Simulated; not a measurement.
# Ni3Pb2S2: a trial structure relaxed, part 3 of 4

Aim: relax Ni3Pb2S2 from this start, structure reported for this formula (R-3m, No. 166), and see where it ends.

DFT PBE, scalar-relativistic, plane waves, PAW. The steps go on from the part before.

## 4. Coarse relaxation

Contents of input.yaml:

```yaml
crystal:
  lattice:
    - [2.821416256, 1.6289454349, 4.6649533526]
    - [-2.821416256, 1.6289454349, 4.6649533526]
    - [0.0, -3.2578908698, 4.6649533526]
  atoms:
    - { symbol: Ni, position: [0.5, 0.0, 0.0] }
    - { symbol: Ni, position: [0.0, 0.0, 0.5] }
    - { symbol: Ni, position: [0.0, 0.5, 0.0] }
    - { symbol: Pb, position: [0.0, 0.0, 0.0] }
    - { symbol: Pb, position: [0.5, 0.5, 0.5] }
    - { symbol: S, position: [0.7290826014, 0.7290826014, 0.7290826014] }
    - { symbol: S, position: [0.2709173986, 0.2709173986, 0.2709173986] }
basis:
  ecutwfc: 420
kpoints:
  mp_grid: { grid: [6, 6, 6] }
hamiltonian:
  xc: pbe
scf:
  occupations: { method: gaussian, width: 0.1 }
  lower_state_search: "off"
output:
  forces: true
  stress: true
  eigenvalues: true
relax:
  adjacent_minimum: "off"
  f_tol: 0.04
  max_steps: 70
  cell: { stress_tol: 0.4 }
```

Launch:

```sh
$ dft run input.yaml --threads 1 --pin off --max-ram 2560MiB --backend cpu --events-out ev --progress --plain --runs-dir out
```

Standard output:

```text
Warning: RAYON_NUM_THREADS=1 ignored (pool sized by the plan → 1); use --threads N
Engine: dft, x86_64-unknown-linux-gnu
Pseudopotentials: kind: paw
Pseudopotential: Ni, paw, valence charge 18, recommended cutoff 420 eV (normal), Ni.paw
Pseudopotential: Pb, paw, valence charge 14, recommended cutoff 420 eV (normal), Pb.paw
Pseudopotential: S, paw, valence charge 6, recommended cutoff 420 eV (normal), S.paw
Functional definition: PBE
  parameter kappa = 0.804
  parameter beta = 0.06672455060314922
  exchange = pbe_x(kappa = kappa, mu = beta*pi^2/3)
  correlation = pbe_c(beta = beta)
Crystal: 7 atoms, lattice volume = 128.639 Å³
Basis set: ecut = 420 eV, 2523 PW (Γ), exchange–correlation on 80×80×80 points (8 copies of the dense FFT grid, shifted against one another)
Bands: 57, of which v1, the nominal top of the filled ones, is band 47 counted from 1 (46 counted from 0)
Symmetry: 12 space group operations
Space group: R-3m (ITA 166), of the structure as read, at distance tolerance 5.0e-5 Å
k-points: 32 of 216
Non-local potential: Ni, projectors of the file, l = 0: 3, l = 1: 2, l = 2: 3, l = 3: 1
Non-local potential: Pb, projectors of the file, l = 0: 2, l = 1: 2, l = 2: 2, l = 3: 2
Non-local potential: S, projectors of the file, l = 0: 2, l = 1: 2, l = 2: 2
PAW form: soft (Blöchl's): semilocal exchange-correlation on the pseudo side does not see the compensation charge
PAW one-centre angular grid: Ni, 590 points (default); XC on 64 Gauss nodes
PAW one-centre angular grid: Pb, 590 points (default); XC on 64 Gauss nodes
PAW one-centre angular grid: S, 110 points (default); XC on 64 Gauss nodes
Initial density: superposition of atomic densities (neutral atoms: chi_scale 0, normalization atom), corrected by the library's trained network
Initial wavefunctions: pseudopotential atomic-orbital guess
Functional: x = pbe(κ = 0.804, μ = 0.2195149727645171), c = pbe(β = 0.06672455060314922)
SCF iter   1: F=—  HF=-43138.378171 eV  |F-HF|=—  |Δ(HF+E_count)|=         —  Δρ=2.34e-3  dr2=2.83e-3  ethr=1.77e-3  ⟨swp⟩=7.7  Hψ=7499  notcnv=0  defer=7
preconditioner: auto → Kerker (q_TF=auto, 2.589 Å⁻¹)  [metal: Δε(μ)=0.024 eV  Ē_g=11.169 eV  σ=0.100 eV  W_gap=0.14  n_scr=32 (ndim 8)  ℏωp=27.4 eV  f_vac=0.000  D(μ)=3.46/eV (n_scr^D=14)]
SCF iter   2: F=—  HF=-43138.378354 eV  |F-HF|=—  |Δ(HF+E_count)|=   1.83e-4  Δρ=1.37e-3  dr2=1.59e-3  ethr=3.01e-6  ⟨swp⟩=2.1  Hψ=3598  notcnv=0  defer=7
SCF iter   3: F=—  HF=-43138.378419 eV  |F-HF|=—  |Δ(HF+E_count)|=   6.46e-5  Δρ=4.27e-4  dr2=2.96e-4  ethr=1.69e-6  ⟨swp⟩=2.1  Hψ=2237  notcnv=0  defer=7
SCF iter   4: F=—  HF=-43138.378385 eV  |F-HF|=—  |Δ(HF+E_count)|=   3.37e-5  Δρ=1.31e-4  dr2=5.66e-5  ethr=3.15e-7  ⟨swp⟩=2.2  Hψ=2421  notcnv=0  defer=7
SCF iter   5: F=—  HF=-43138.378394 eV  |F-HF|=—  |Δ(HF+E_count)|=   9.44e-6  Δρ=1.23e-4  dr2=2.08e-5  ethr=6.02e-8  ⟨swp⟩=2.2  Hψ=2303  notcnv=0  defer=7
SCF iter   6: F=—  HF=-43138.378391 eV  |F-HF|=—  |Δ(HF+E_count)|=   3.36e-6  Δρ=3.09e-5  dr2=1.17e-6  ethr=2.21e-8  ⟨swp⟩=1.9  Hψ=2066  notcnv=0  defer=7
SCF iter   7: F=-43138.378391 eV  HF=-43138.378391 eV  |F-HF|=6.11e-10  |Δ(HF+E_count)|=   7.38e-8  Δρ=5.68e-6  dr2=4.68e-8  ethr=1.06e-10  ⟨swp⟩=9.5  Hψ=9743  notcnv=0
SCF 1 converged in 7 iterations: F = -43138.378391 eV  dr2 = 4.68e-8
relax step   1: F+E_penalty+E_count = -43138.37839087 eV  Δ(F+E_penalty+E_count) = +0.000e0 eV  max|allowed force component| = 3.051e-2 eV/Å  Δτ_max = 0.0000 Å  P = +0.086 GPa  Ω = 128.639 Å³  (7 SCF iters, dr2 threshold 1.00e-7 eV, accepted)
Crystal: 7 atoms, lattice volume = 128.627 Å³
Basis set: ecut = 420 eV, 2565 PW (Γ), exchange–correlation on 80×80×80 points (8 copies of the dense FFT grid, shifted against one another)
Initial density: handed on by an earlier stage of this run
Initial wavefunctions: those handed on with the density
iter 1 solved again at ethr=5.49e-7 eV; its pass at ethr=3.10e-3 eV (dr2=5.16e-4 eV) is discarded
SCF iter   1: F=—  HF=-43138.383703 eV  |F-HF|=—  |Δ(HF+E_count)|=         —  Δρ=9.07e-4  dr2=5.04e-4  ethr=5.49e-7  ⟨swp⟩=2.6  Hψ=9757  notcnv=0
preconditioner: auto → Kerker (q_TF=auto, 2.589 Å⁻¹)  [metal: Δε(μ)=0.040 eV  Ē_g=11.169 eV  σ=0.100 eV  W_gap=0.22  n_scr=26 (ndim 8)  ℏωp=27.4 eV  f_vac=0.000  D(μ)=3.38/eV (n_scr^D=14)]
SCF iter   2: F=—  HF=-43138.383642 eV  |F-HF|=—  |Δ(HF+E_count)|=   6.12e-5  Δρ=4.84e-4  dr2=1.79e-4  ethr=5.36e-7  ⟨swp⟩=1.0  Hψ=1824  notcnv=0
SCF iter   3: F=—  HF=-43138.383622 eV  |F-HF|=—  |Δ(HF+E_count)|=   1.99e-5  Δρ=1.03e-4  dr2=1.68e-5  ethr=1.90e-7  ⟨swp⟩=2.8  Hψ=2984  notcnv=0
SCF iter   4: F=—  HF=-43138.383619 eV  |F-HF|=—  |Δ(HF+E_count)|=   2.49e-6  Δρ=6.95e-5  dr2=6.29e-6  ethr=1.79e-8  ⟨swp⟩=2.0  Hψ=2526  notcnv=0
iter 5 did not close the SCF: its close was put off for the readings that it lacked (scf_convergence_deferred on its scf_iter line)
SCF iter   5: F=-43138.383619 eV  HF=-43138.383619 eV  |F-HF|=1.01e-7  |Δ(HF+E_count)|=   5.06e-7  Δρ=1.30e-5  dr2=2.71e-7  ethr=6.69e-9  ⟨swp⟩=1.9  Hψ=2274  notcnv=0
SCF iter   6: F=-43138.383619 eV  HF=-43138.383619 eV  |F-HF|=4.52e-9  |Δ(HF+E_count)|=   9.44e-9  Δρ=3.87e-6  dr2=1.71e-8  ethr=2.88e-10  ⟨swp⟩=4.3  Hψ=7970  notcnv=0
SCF 2 converged in 6 iterations: F = -43138.383619 eV  dr2 = 1.71e-8
relax step   2: F+E_penalty+E_count = -43138.38361893 eV  Δ(F+E_penalty+E_count) = -5.228e-3 eV  max|allowed force component| = 6.108e-2 eV/Å  Δτ_max = 0.0046 Å  P = -0.001 GPa  Ω = 128.627 Å³  energy of the carried Pulay correction = +1.122e-5 eV  (6 SCF iters, dr2 threshold 7.00e-7 eV, accepted)
Crystal: 7 atoms, lattice volume = 129.396 Å³
Basis set: ecut = 420 eV, 2583 PW (Γ), exchange–correlation on 80×80×80 points (8 copies of the dense FFT grid, shifted against one another)
iter 1 solved again at ethr=4.15e-6 eV; its pass at ethr=3.10e-3 eV (dr2=3.90e-3 eV) is discarded
SCF iter   1: F=—  HF=-43138.386067 eV  |F-HF|=—  |Δ(HF+E_count)|=         —  Δρ=1.67e-3  dr2=3.76e-3  ethr=4.15e-6  ⟨swp⟩=2.0  Hψ=9745  notcnv=0
preconditioner: auto → Kerker (q_TF=auto, 2.587 Å⁻¹)  [metal: Δε(μ)=0.006 eV  Ē_g=11.151 eV  σ=0.100 eV  W_gap=0.03  n_scr=32 (ndim 8)  ℏωp=27.3 eV  f_vac=0.000  D(μ)=3.14/eV (n_scr^D=14)]
SCF iter   2: F=—  HF=-43138.385764 eV  |F-HF|=—  |Δ(HF+E_count)|=   3.03e-4  Δρ=7.89e-4  dr2=1.22e-3  ethr=4.00e-6  ⟨swp⟩=1.0  Hψ=1824  notcnv=0
SCF iter   3: F=—  HF=-43138.385575 eV  |F-HF|=—  |Δ(HF+E_count)|=   1.89e-4  Δρ=3.09e-4  dr2=2.06e-4  ethr=1.29e-6  ⟨swp⟩=1.1  Hψ=1834  notcnv=0
SCF iter   4: F=—  HF=-43138.385546 eV  |F-HF|=—  |Δ(HF+E_count)|=   2.86e-5  Δρ=1.05e-4  dr2=1.44e-5  ethr=2.19e-7  ⟨swp⟩=2.3  Hψ=2385  notcnv=0
SCF iter   5: F=—  HF=-43138.385544 eV  |F-HF|=—  |Δ(HF+E_count)|=   2.04e-6  Δρ=2.83e-5  dr2=1.56e-6  ethr=1.53e-8  ⟨swp⟩=2.0  Hψ=2611  notcnv=0
SCF iter   6: F=-43138.385544 eV  HF=-43138.385544 eV  |F-HF|=5.78e-8  |Δ(HF+E_count)|=   1.63e-9  Δρ=9.95e-6  dr2=2.26e-7  ethr=4.37e-10  ⟨swp⟩=7.2  Hψ=8424  notcnv=0
SCF 3 converged in 6 iterations: F = -43138.385544 eV  dr2 = 2.26e-7
relax step   3: F+E_penalty+E_count = -43138.38554424 eV  Δ(F+E_penalty+E_count) = -1.925e-3 eV  max|allowed force component| = 4.099e-2 eV/Å  Δτ_max = 0.0053 Å  P = -0.291 GPa  Ω = 129.396 Å³  energy of the carried Pulay correction = -1.283e-4 eV  (6 SCF iters, dr2 threshold 4.11e-7 eV, accepted)
Crystal: 7 atoms, lattice volume = 128.625 Å³
Basis set: ecut = 420 eV, 2547 PW (Γ), exchange–correlation on 80×80×80 points (8 copies of the dense FFT grid, shifted against one another)
iter 1 solved again at ethr=2.90e-6 eV; its pass at ethr=3.10e-3 eV (dr2=2.73e-3 eV) is discarded
SCF iter   1: F=—  HF=-43138.386188 eV  |F-HF|=—  |Δ(HF+E_count)|=         —  Δρ=1.51e-3  dr2=3.45e-3  ethr=2.90e-6  ⟨swp⟩=2.0  Hψ=7986  notcnv=0
preconditioner: auto → Kerker (q_TF=auto, 2.589 Å⁻¹)  [metal: Δε(μ)=0.022 eV  Ē_g=11.178 eV  σ=0.100 eV  W_gap=0.12  n_scr=32 (ndim 8)  ℏωp=27.4 eV  f_vac=0.000  D(μ)=3.12/eV (n_scr^D=14)]
SCF iter   2: F=—  HF=-43138.385929 eV  |F-HF|=—  |Δ(HF+E_count)|=   2.60e-4  Δρ=5.57e-4  dr2=8.10e-4  ethr=2.90e-6  ⟨swp⟩=1.0  Hψ=1824  notcnv=0
SCF iter   3: F=—  HF=-43138.385817 eV  |F-HF|=—  |Δ(HF+E_count)|=   1.12e-4  Δρ=2.45e-4  dr2=1.57e-4  ethr=8.62e-7  ⟨swp⟩=1.0  Hψ=1824  notcnv=0
SCF iter   4: F=—  HF=-43138.385798 eV  |F-HF|=—  |Δ(HF+E_count)|=   1.89e-5  Δρ=8.46e-5  dr2=1.09e-5  ethr=1.67e-7  ⟨swp⟩=1.8  Hψ=1943  notcnv=0
SCF iter   5: F=—  HF=-43138.385801 eV  |F-HF|=—  |Δ(HF+E_count)|=   2.63e-6  Δρ=2.25e-5  dr2=1.13e-6  ethr=1.16e-8  ⟨swp⟩=2.0  Hψ=2422  notcnv=0
SCF iter   6: F=—  HF=-43138.385801 eV  |F-HF|=—  |Δ(HF+E_count)|=   1.01e-7  Δρ=7.97e-6  dr2=1.10e-7  ethr=1.20e-9  ⟨swp⟩=2.1  Hψ=2582  notcnv=0
SCF iter   7: F=-43138.385801 eV  HF=-43138.385801 eV  |F-HF|=6.76e-9  |Δ(HF+E_count)|=   1.10e-8  Δρ=2.91e-6  dr2=1.42e-8  ethr=1.12e-10  ⟨swp⟩=5.7  Hψ=7490  notcnv=0
SCF 4 converged in 7 iterations: F = -43138.385801 eV  dr2 = 1.42e-8
relax step   4: F+E_penalty+E_count = -43138.38580084 eV  Δ(F+E_penalty+E_count) = -2.566e-4 eV  max|allowed force component| = 1.213e-2 eV/Å  Δτ_max = 0.0039 Å  P = +0.136 GPa  Ω = 128.625 Å³  energy of the carried Pulay correction = +2.268e-5 eV  (7 SCF iters, dr2 threshold 1.05e-7 eV, accepted)
Initial wavefunctions: pseudopotential atomic-orbital guess (no wavefunctions were taken with the density)
iter 1 solved again at ethr=8.91e-7 eV; its pass at ethr=3.10e-3 eV (dr2=8.38e-4 eV) is discarded
SCF iter   1: F=—  HF=-43138.384687 eV  |F-HF|=—  |Δ(HF+E_count)|=         —  Δρ=3.45e-4  dr2=3.29e-6  ethr=8.91e-7  ⟨swp⟩=3.2  Hψ=11763  notcnv=0
preconditioner: auto → Kerker (q_TF=auto, 2.589 Å⁻¹)  [metal: Δε(μ)=0.021 eV  Ē_g=11.177 eV  σ=0.100 eV  W_gap=0.12  n_scr=32 (ndim 8)  ℏωp=27.4 eV  f_vac=0.000  D(μ)=3.12/eV (n_scr^D=14)]
SCF iter   2: F=—  HF=-43138.385485 eV  |F-HF|=—  |Δ(HF+E_count)|=   7.98e-4  Δρ=1.76e-4  dr2=9.15e-7  ethr=3.50e-9  ⟨swp⟩=2.2  Hψ=3212  notcnv=0
SCF iter   3: F=—  HF=-43138.385764 eV  |F-HF|=—  |Δ(HF+E_count)|=   2.78e-4  Δρ=1.00e-5  dr2=4.16e-8  ethr=9.73e-10  ⟨swp⟩=1.2  Hψ=1944  notcnv=0
iter 4 did not close the SCF: its close was put off for the readings that it lacked (scf_convergence_deferred on its scf_iter line)
SCF iter   4: F=-43138.385764 eV  HF=-43138.385764 eV  |F-HF|=2.62e-10  |Δ(HF+E_count)|=   3.49e-7  Δρ=1.37e-6  dr2=1.32e-9  ethr=4.43e-11  ⟨swp⟩=2.0  Hψ=2306  notcnv=0
iter 5 did not close the SCF: its close was put off for the readings that it lacked (scf_convergence_deferred on its scf_iter line)
SCF iter   5: F=-43138.385764 eV  HF=-43138.385764 eV  |F-HF|=2.91e-11  |Δ(HF+E_count)|=  1.96e-10  Δρ=2.87e-7  dr2=1.46e-10  ethr=1.41e-12  ⟨swp⟩=2.1  Hψ=2912  notcnv=0
SCF iter   6: F=-43138.385764 eV  HF=-43138.385764 eV  |F-HF|=1.46e-11  |Δ(HF+E_count)|=  1.02e-10  Δρ=8.75e-8  dr2=1.75e-11  ethr=1.00e-12  ⟨swp⟩=3.8  Hψ=6071  notcnv=0
SCF 5 converged in 6 iterations: F = -43138.385764 eV  dr2 = 1.75e-11
relax step   5: F+E_penalty+E_count = -43138.38576392 eV  Δ(F+E_penalty+E_count) = +3.692e-5 eV  max|allowed force component| = 1.217e-2 eV/Å  Δτ_max = 0.0000 Å  P = +0.136 GPa  Ω = 128.625 Å³  stress off target by 2.22e-1 GPa  SCF on the basis re-selected at this cell (its energy is not comparable with the rows above)  (6 SCF iters)
basis re-selected at this cell: Δ(F+E_penalty+E_count) = +3.692e-5 eV, ΔP = +0.000 GPa vs the last step (what re-selecting the basis moved, of the pressure what is left beyond the Pulay correction that the steps carried, after the strain that the cell walked since its last selection, with what the two solves' SCF thresholds leave and, on support functions, any second-order correction that the steps lacked; it is no measure of the basis error at this ecutwfc). This SCF's stress stands 2.22e-1 GPa from its target on what of the cell is left free (relax.cell.stress_tol is 4.00e-1 GPa) and its largest allowed force component is 1.22e-2 eV/Å (relax.f_tol is 4.00e-2 eV/Å): within both
SCF converged after 6 iterations
Free energy (F): -43138.385764 eV
Harris-Foulkes:  -43138.385764 eV  (|F-HF|=1.46e-11)
Internal energy: -43138.370140 eV  (E = F + TS)
E sigma→0 (E₀):  -43138.377952 eV
Entropy (-TS):   -0.015624 eV (-2.232 meV/atom)
Fermi energy:    11.800988 eV
--- Per-component energies (eV) ---
  E_band       = -1174.795179
  E_kinetic    = 1647.114051
  E_local      = -17132.450037  (includes V_loc(G=0)·N_el)
  E_nonlocal   = 2680.826685
  E_hartree    = 7341.801792
  E_xc         = -889.268374
  E_vxc        = -766.916509  (∫ρ·V_xc dr)
  E_paw        = -26918.442265  (= ΣΔE_a)
  E_vpaw       = -2286.974352  (= ΣTr[D̂ρ^β])
  E_aug_tail   = 0.001651  (compensation charges beyond the density's cutoff)
  E_ewald      = -9867.953643
  E_smearing   = -0.015624  (= −TS)
  E_closure    = -0.000000  (closes the sum)
  Σ components = -43138.385764   (vs F -43138.385764, Δ=0.00e0)
--- Forces (eV/Å), atoms counted from 1 ---
  atom   1  Ni    -0.00000000    -0.00000000     0.00000000
  atom   2  Ni     0.00000000    -0.00000000     0.00000000
  atom   3  Ni    -0.00000000     0.00000000     0.00000000
  atom   4  Pb     0.00000000     0.00000000     0.00000000
  atom   5  Pb    -0.00000000     0.00000000    -0.00000000
  atom   6  S      0.00000000    -0.00000000     0.01217259
  atom   7  S     -0.00000000    -0.00000000    -0.01217259
  max |Σ_I F_I| component: 1.39e-17 eV/Å
--- Stress (GPa, compression-positive) ---
        0.093082       0.000000       0.000000
        0.000000       0.093082       0.000000
        0.000000       0.000000       0.222179
  P = ⅓ Tr σ = 0.1361 GPa (1.361 kbar)
--- Band table (eV; the first three rows and the last of 32) ---
  k-point 0: bands = ["-91.0903", "-91.0878", "-91.0878", "-51.7874", "-51.7685", "-51.7685", "-51.4165", "-51.4015", "-51.4015", "-51.3568", "-51.3568", "-51.3458", "-5.1374", "-5.1374", "-5.1299", "-5.1299", "-5.1188", "-5.0541", "-5.0129", "-5.0129", "-4.9739", "-4.9739", "-2.4791", "-1.1337", "2.8525", "4.1325", "6.3819", "6.4676", "6.4676", "7.8892", "8.2800", "8.2800", "9.5625", "9.5829", "9.5829", "9.7202", "9.7202", "9.9451", "10.1493", "10.1493", "10.3394", "10.3394", "10.6352", "10.7636", "10.7636", "11.1519", "11.2564", "11.7886", "11.7886", "11.8092", "14.9645", "14.9645", "15.4010", "15.4010", "15.4905", "18.5583", "21.3507"]
  k-point 1: bands = ["-91.0902", "-91.0879", "-91.0878", "-51.7863", "-51.7696", "-51.7685", "-51.4156", "-51.4023", "-51.4013", "-51.3570", "-51.3563", "-51.3465", "-5.1368", "-5.1348", "-5.1227", "-5.1219", "-5.1138", "-5.0566", "-5.0156", "-5.0151", "-4.9795", "-4.9779", "-2.3790", "-1.1996", "2.8157", "3.9538", "6.3955", "6.4544", "6.5068", "7.7090", "8.0260", "8.3400", "9.3302", "9.4703", "9.5473", "9.6448", "9.7690", "10.1305", "10.1615", "10.2265", "10.4024", "10.5556", "10.6386", "10.7941", "10.8366", "11.3534", "11.3628", "11.9091", "11.9295", "12.3769", "14.3604", "14.6044", "15.0743", "16.1158", "16.1448", "18.8917", "20.2459"]
  k-point 2: bands = ["-91.0898", "-91.0883", "-91.0878", "-51.7833", "-51.7724", "-51.7684", "-51.4133", "-51.4044", "-51.4010", "-51.3574", "-51.3549", "-51.3482", "-5.1351", "-5.1301", "-5.1043", "-5.1031", "-5.1008", "-5.0638", "-5.0245", "-5.0241", "-4.9921", "-4.9846", "-2.1038", "-1.4042", "2.7909", "3.4714", "6.5066", "6.6463", "6.8167", "7.3088", "7.5266", "8.3135", "9.0682", "9.2917", "9.3217", "9.6341", "9.8685", "10.0456", "10.2868", "10.4907", "10.5558", "10.6390", "10.7500", "10.7843", "10.9827", "11.4168", "11.5331", "11.9870", "12.5022", "13.8775", "14.0886", "14.1556", "14.8846", "17.2200", "17.2243", "18.4246", "18.8102"]
  k-point 31: bands = ["-91.0903", "-91.0878", "-91.0878", "-51.7874", "-51.7685", "-51.7685", "-51.4166", "-51.4015", "-51.4015", "-51.3568", "-51.3568", "-51.3458", "-5.1218", "-5.1218", "-5.1082", "-5.0838", "-5.0838", "-5.0723", "-5.0304", "-5.0304", "-5.0008", "-5.0008", "-1.8074", "-1.6263", "2.6695", "3.2123", "6.5428", "6.5428", "7.1497", "7.4789", "7.4789", "8.2653", "8.3731", "9.3023", "9.3023", "9.5874", "9.5874", "10.0505", "10.3466", "10.3466", "10.6172", "10.7322", "10.7322", "11.2552", "11.7370", "11.7370", "11.7491", "11.7491", "11.8155", "14.0827", "14.8071", "14.8071", "15.1827", "17.4830", "17.5864", "17.5864", "18.7443"]
--- Relaxed structure (4 steps of the walk, 4 accepted, 1 SCFs on fresh bases) ---
  F+E_penalty+E_count = -43138.38576392 eV   max|allowed force component| = 1.217e-2 eV/Å   (the final SCF, on the basis selected at the relaxed cell)
  cell:  # Å, volume = 128.6253 Å³
    - [2.8479646469616697, 1.6442731555658574, 4.577904287491482]
    - [-2.8479646469616697, 1.6442731555658574, 4.577904287491482]
    - [-3.1940178167539994e-18, -3.288546311131715, 4.577904287491482]
  atoms:
    - { symbol: Ni, position: [0.5000000000000001, 8.326672684688674e-17, 0.0] }
    - { symbol: Ni, position: [0.0, 0.0, 0.5000000000000001] }
    - { symbol: Ni, position: [8.326672684688674e-17, 0.5000000000000001, 0.0] }
    - { symbol: Pb, position: [2.0334249149581826e-36, 3.372608132437143e-35, 1.928727340499627e-35] }
    - { symbol: Pb, position: [0.5000000000000001, 0.5000000000000001, 0.5000000000000001] }
    - { symbol: S, position: [0.7288537928241303, 0.7288537928241303, 0.7288537928241303] }
    - { symbol: S, position: [0.27114620717587, 0.27114620717587, 0.27114620717587] }
```

Wall time 2.4 min (1 thread of AMD EPYC, shared host); peak memory 0.56 GiB.

Relaxation path:

| step | E - E(step 1) (eV/cell) | largest force component (eV/Å) | pressure (GPa) | volume (Å³) |
| --- | --- | --- | --- | --- |
| 1 | 0.0000 | 0.0305 | 0.09 | 128.64 |
| 2 | -0.0052 | 0.0611 | 0.00 | 128.63 |
| 3 | -0.0072 | 0.0410 | -0.29 | 129.40 |
| 4 | -0.0074 | 0.0121 | 0.14 | 128.63 |
| 5 | -0.0074 | 0.0122 | 0.14 | 128.63 |

Step 1 is the start. Step 5 repeats the geometry before it on a plane-wave basis chosen anew for that cell, so its energy need not be comparable with the rows above.

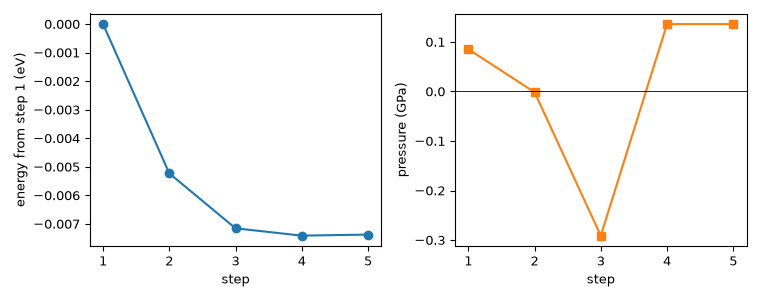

Energy and pressure along the relaxation.

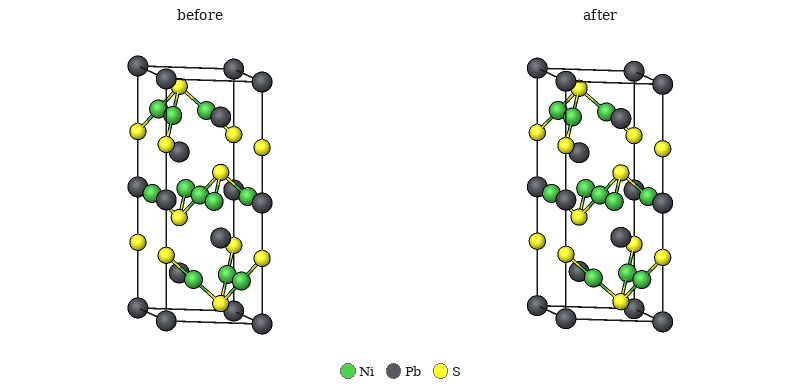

Before and after, at one scale.

Lengths and angles in the start's conventional setting:

|  | before | after | change |
| --- | --- | --- | --- |
| a (Å) | 5.643 | 5.696 | +0.9 % |
| b (Å) | 5.643 | 5.696 | +0.9 % |
| c (Å) | 13.995 | 13.734 | -1.9 % |
| volume (Å³/atom) | 18.38 | 18.38 | 0.0 % |
| shortest distance (Å) | 2.187 | 2.182 | -0.2 % |
| space group (0.01 Å) | R-3m | R-3m | same |

The run keeps the 12 symmetry operations of the start, so it could not have lowered the symmetry.

(Continued in part 4 of 4.)
